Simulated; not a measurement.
# H2Cl (doublet): from Hartree-Fock to the top rungs at distance H1–H2 along a hydrogen transfer = 0.745 Å, cc-pVDZ, part 2 of 2

Gaussian basis; cc-pVDZ, core rule «outside noble gas», up to 5 orbitals frozen. The steps go on from the part before.

## Step 13: CASSCF and MRCISD+Q, 9 electrons in 6 orbitals

File in.yaml:

```yaml
crystal:
  periodic: [false, false, false]
  atoms:
    - {symbol: H, position_ang: [0.000000, 0.000000, -1.052000]}
    - {symbol: H, position_ang: [0.000000, 0.000000, -0.307000]}
    - {symbol: Cl, position_ang: [0.000000, 0.000000, 1.359000]}
basis:
  gaussian: {orbitals: cc-pVDZ}
magnetization: {spin_polarized: false, initial_magnetization: 1}
correlation: {method: fic_mrcisd_q, electrons: outside_noble_gas, active_space: {window: {electrons: 9, orbitals: 6}, shells: [{species: Cl, l: s, shell: 3}, {species: Cl, l: p, shell: 3}, {species: H, l: s, shell: 1}]}}
```

Started as:

```
dft run in.yaml --threads 1 --pin off --events-out ev --progress --plain --max-ram 5632MiB --backend cpu
```

The log of the run, shortened:

```text
Functional definition: HF
  name "HF"
  cite "Fock, Z. Phys. 61, 126 (1930) doi:10.1007/BF01340294"
  parent pbe
[...]
469 factors; integrals over basis functions are off by at most 1.8e-7 eV
[...]
mean field -12532.65380465 eV, -460.5665323830 hartree, gradient 2.7e-6 eV, S^2 0.750000; 7 other end points of the search recorded, 0 dependent functions left out
reference -12532.65380465 eV, -460.5665323830 hartree; 10, 9 occupied and 18, 19 virtual orbitals, 469 factors
state -12533.25235934 eV, -460.5885288623 hartree
contracted CI cycle   1: correlation 0.00000000 eV, 0.0000000000 hartree, residual 1.73e1 eV
contracted CI cycle   2: correlation -3.94367066 eV, -0.1449272236 hartree, residual 2.71e0 eV
contracted CI cycle   3: correlation -4.05224217 eV, -0.1489171529 hartree, residual 5.67e-1 eV
contracted CI cycle   4: correlation -4.05724295 eV, -0.1491009281 hartree, residual 1.11e-1 eV
contracted CI cycle   5: correlation -4.05742478 eV, -0.1491076105 hartree, residual 2.12e-2 eV
contracted CI cycle   6: correlation -4.05743097 eV, -0.1491078380 hartree, residual 4.29e-3 eV
contracted CI cycle   7: correlation -4.05743121 eV, -0.1491078468 hartree, residual 8.82e-4 eV
state -12533.25235934 eV, -460.5885288623 hartree; corrected -12537.54591988 eV, -460.7463143019 hartree
Total energy: -12537.54591988 eV, -460.7463143019 hartree
Checks for a lower state left out: starts, orbital_swaps
```

It took 0.64 s on 1 thread of AMD EPYC 7R13, shared host.

From the report: 32 determinants; active occupations 2.00, 2.00, 2.00, 1.97, 1.00, 0.03.

## Step 14: CASSCF and NEVPT2, 9 electrons in 6 orbitals

File in.yaml:

```yaml
crystal:
  periodic: [false, false, false]
  atoms:
    - {symbol: H, position_ang: [0.000000, 0.000000, -1.052000]}
    - {symbol: H, position_ang: [0.000000, 0.000000, -0.307000]}
    - {symbol: Cl, position_ang: [0.000000, 0.000000, 1.359000]}
basis:
  gaussian: {orbitals: cc-pVDZ}
magnetization: {spin_polarized: false, initial_magnetization: 1}
correlation: {method: sc_nevpt2, electrons: outside_noble_gas, active_space: {window: {electrons: 9, orbitals: 6}, shells: [{species: Cl, l: s, shell: 3}, {species: Cl, l: p, shell: 3}, {species: H, l: s, shell: 1}]}}
```

Same command.

The log of the run:

```text
Functional definition: HF
  name "HF"
  cite "Fock, Z. Phys. 61, 126 (1930) doi:10.1007/BF01340294"
  parent pbe
  exchange = exact_x
  correlation = 0
469 factors; integrals over basis functions are off by at most 1.8e-7 eV
mean field evaluation 1: about -12531.9640 eV, gradient 8.1e0 eV
mean field evaluation 2: about -12531.9643 eV, gradient 8.1e0 eV
mean field evaluation 4: about -12532.6021 eV, gradient 1.4e0 eV
mean field evaluation 8: about -12532.6538 eV, gradient 6.3e-4 eV
mean field evaluation 16: about -12531.8543 eV, gradient 8.5e-5 eV
mean field evaluation 32: about -12531.8543 eV, gradient 4.4e-5 eV
mean field -12532.65380465 eV, -460.5665323830 hartree, gradient 2.7e-6 eV, S^2 0.750000; 7 other end points of the search recorded, 0 dependent functions left out
reference -12532.65380465 eV, -460.5665323830 hartree; 10, 9 occupied and 18, 19 virtual orbitals, 469 factors
state -12533.25235934 eV, -460.5885288623 hartree
state -12533.25235934 eV, -460.5885288623 hartree; corrected -12536.52330569 eV, -460.7087339235 hartree
Total energy: -12536.52330569 eV, -460.7087339235 hartree
Checks for a lower state left out: starts, orbital_swaps
```

It took 0.37 s on 1 thread of AMD EPYC 7R13, shared host.

From the report: 32 determinants; active occupations 2.00, 2.00, 2.00, 1.97, 1.00, 0.03.

## Step 15: Full CI

File in.yaml:

```yaml
crystal:
  periodic: [false, false, false]
  atoms:
    - {symbol: H, position_ang: [0.000000, 0.000000, -1.052000]}
    - {symbol: H, position_ang: [0.000000, 0.000000, -0.307000]}
    - {symbol: Cl, position_ang: [0.000000, 0.000000, 1.359000]}
basis:
  gaussian: {orbitals: cc-pVDZ}
magnetization: {spin_polarized: false, initial_magnetization: 1}
correlation: {method: fci, electrons: outside_noble_gas}
```

Started as:

```
dft run in.yaml --threads 2 --pin off --events-out ev --progress --plain --max-ram 16896MiB --backend cuda --devices 0, --max-vram 18GiB
```

The log of the run, shortened:

```text
Functional definition: HF
  name "HF"
  cite "Fock, Z. Phys. 61, 126 (1930) doi:10.1007/BF01340294"
  parent pbe
[...]
469 factors; integrals over basis functions are off by at most 1.8e-7 eV
[...]
mean field -12532.65380465 eV, -460.5665323830 hartree, gradient 2.7e-6 eV, S^2 0.750000; 7 other end points of the search recorded, 0 dependent functions left out
[...]
determinant -12532.65380465 eV, -460.5665323830 hartree, with singles and doubles -12537.46957075 eV, -460.7435085231 hartree
determinant -12531.85434691 eV, -460.5371528530 hartree, with singles and doubles -12536.53843507 eV, -460.7092899180 hartree
5 core orbitals not correlated: weight in the atoms' cores, before any rotation towards them, 1.000 or more for the frozen orbitals, at most 0.000 for the correlated occupied ones
reference -12532.65380465 eV, -460.5665323830 hartree; 5, 4 occupied and 18, 19 virtual orbitals, 469 factors
state -12537.54375042 eV, -460.7462345756 hartree
Total energy: -12537.54375042 eV, -460.7462345756 hartree
```

Wall time 9.5 s (1 × H100 (card shared with other runs) with 2 threads of AMD EPYC 7R13, shared host); peak host memory 0.88 GiB.

From the report: 74,488,220 determinants, symmetry A1.

## Step 16: How many determinants matter

Natural occupations of the FCI state about the gap (report; correlated orbitals 1 to 10): 1.978, 1.964, 1.964, 1.958, 0.997, 0.027, 0.014, 0.014, 0.014, 0.014. The count of effectively unpaired electrons, Σ n²(2 − n)², is 1.03; a single determinant of this spin has 1.

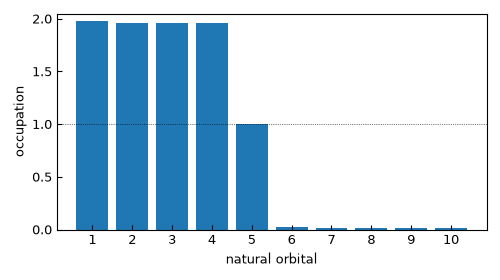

Natural occupations of the FCI state.

## Step 17: All levels against the top one

The yardstick is full CI for this spin, exact in this basis with these frozen cores. Rows without a time come out of other runs: HF, MP2 and CCSD of CCSD(T), CCSDT of CCSDT(Q), CASSCF and MRCISD of the multireference runs.

Differences are taken before rounding.

```tsv
method	energy from the lowest RHF (meV)	from FCI (meV)	time
RHF	0.0	+4890.0	
UHF	-185.0	+4705.0	
RMP2	-4178.5	+711.5	
UMP2	-4168.0	+721.9	
CISD	-4589.0	+300.9	0.65 s
RCCSD	-4816.0	+74.0	
UCCSD	-4818.6	+71.3	
RCCSD(T)	-4875.4	+14.5	0.79 s
UCCSD(T)	-4875.5	+14.5	0.73 s
BCCD(T)	-4875.3	+14.7	0.85 s
RCCSDT	-4884.2	+5.7	
UCCSDT	-4884.5	+5.5	
RCCSDT(Q)	-4889.5	+0.4	4.4 s
UCCSDT(Q)	-4889.7	+0.2	3.7 s
RCCSDTQ	-4889.9	0.0	9.5 s (GPU)
UCCSDTQ	-4890.1	-0.2	12 s (GPU)
CASSCF pair	-558.5	+4331.4	
NEVPT2 pair	-4247.7	+642.3	0.51 s
CASSCF valence	-598.6	+4291.4	
NEVPT2 valence	-3869.5	+1020.4	0.37 s
MRCISD valence	-4656.0	+234.0	
MRCISD+Q valence	-4892.1	-2.2	0.64 s
FCI	-4890.0	0	9.5 s (GPU)
```

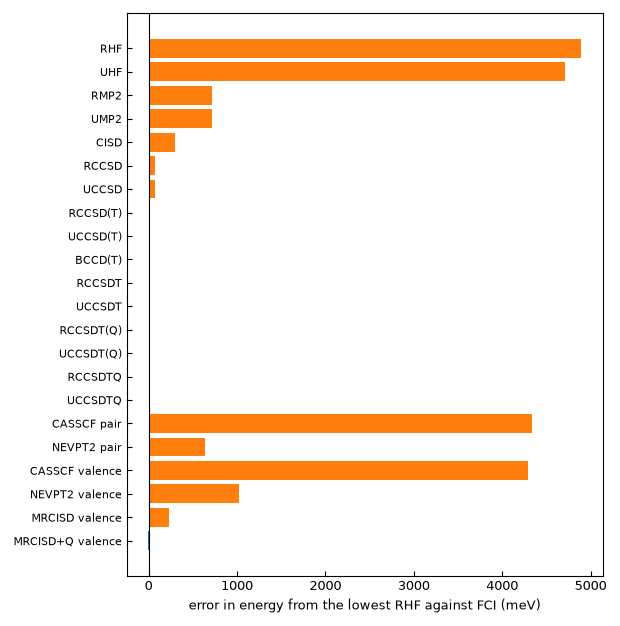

How far each level lands from FCI.

Some runs used a GPU and others CPU threads alone; cost is compared among the CPU runs only.

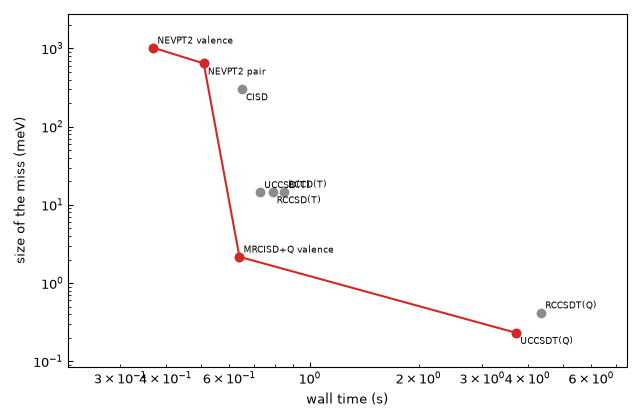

Miss against cost. Red marks the levels that no quicker level drawn beats. Times are from a shared host. Runs this short are mostly start-up, so their order is noise.

Not comparable, so not listed: CASSCF and MRCISD+Q, 3 electrons in 3 orbitals (they don't share determinant, frozen orbitals or solution with the rows shown, or repeat one).

## Step 18: Summary of results

This closing draws on all 2 parts.

| quantity | value |
| --- | --- |
| FCI below the RHF energy | -4.8900 eV |
| RMP2 from FCI | +711.5 meV |
| UMP2 from FCI | +721.9 meV |
| RCCSD from FCI | +74.0 meV |
| RCCSD(T) from FCI | +14.5 meV |
| UCCSD(T) from FCI | +14.5 meV |
| RCCSDT(Q) from FCI | +0.4 meV |
| UCCSDT(Q) from FCI | +0.2 meV |
| NEVPT2 pair from FCI | +642.3 meV |
| NEVPT2 valence from FCI | +1020.4 meV |
| MRCISD+Q valence from FCI | -2.2 meV |
| levels within 1 kcal/mol (43 meV) | RCCSD(T), UCCSD(T), BCCD(T), RCCSDT, UCCSDT, RCCSDT(Q), UCCSDT(Q), RCCSDTQ, UCCSDTQ, MRCISD+Q valence |
| T1 diagnostic | 0.021 |
| effectively unpaired electrons | 1.03 |

What this shows: RCCSD(T) lands +14.5 meV from the yardstick (0.3 % of the correlation energy). MRCISD+Q valence falls below full CI: the +Q correction isn't variational, and the cores differ from full CI's. One determinant dominates. Of the multireference levels listed MRCISD+Q valence comes nearest in total energy (-2.2 meV), which doesn't show that its space is the better one. These misses are within one basis, not against nature; the frozen cores of restricted and unrestricted runs differ, which can shift their rows.
